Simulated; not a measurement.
# Monte Carlo simulation of the spins in LiMnO₂

LiMnO₂ (space group I4₁md, No. 109); a = 4.086 Å and c = 8.448 Å. Classical Heisenberg spins (576 of them), simulated by Monte Carlo with exchange couplings computed with LDA with a Hubbard term (U − J = 5.2 eV on Mn, a chosen value on which the result depends).

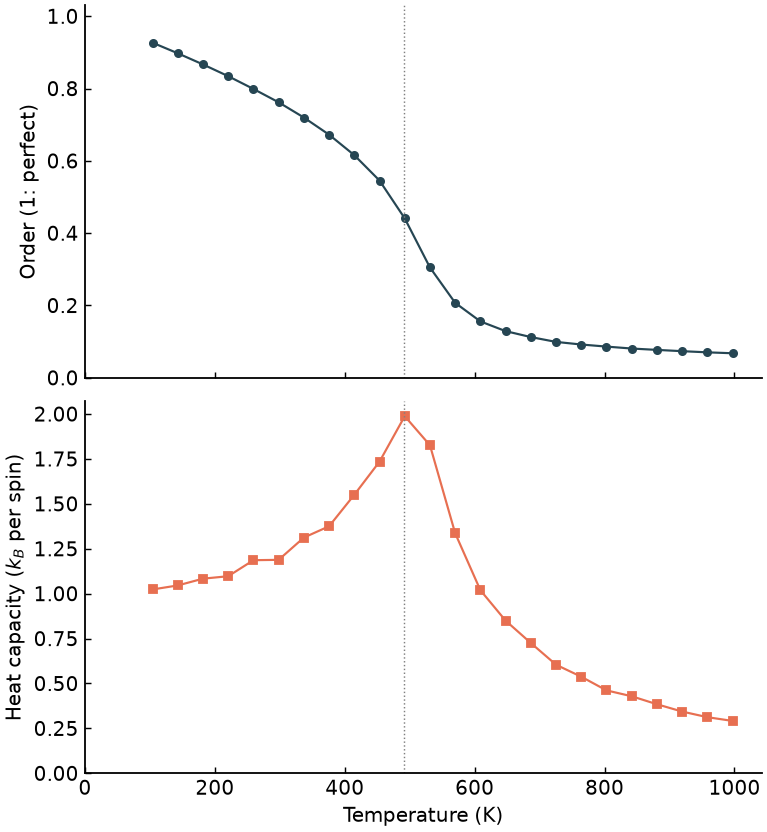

The heat capacity peaks near 492 K, where the ferromagnetic order breaks down; the grid of temperatures makes this uncertain by some 39 K. Mean-field theory with the same couplings puts the transition at 842 K, about 70 % higher, because it leaves out the fluctuations of neighbouring spins. Couplings and temperature belong to the order that was computed; the real material may order differently. Above the peak a little order remains because the simulated piece of crystal is finite, and the scatter of the points is statistical. Towards low temperature the heat capacity tends to one k_B per spin, not to zero: the spins are classical vectors. A weak magnetic anisotropy is included.

The run says nothing on whether this crystal structure is the stable one.

The run (SCF, exchange couplings and bands, from a saved state, LDA+U, spin-polarised, LiMnO2, 8 atoms, k-mesh 10×10×10, cutoff 420 eV) took 16 min on 4 threads of Arm Neoverse V1, shared host. The earlier runs whose files it reads are not counted.
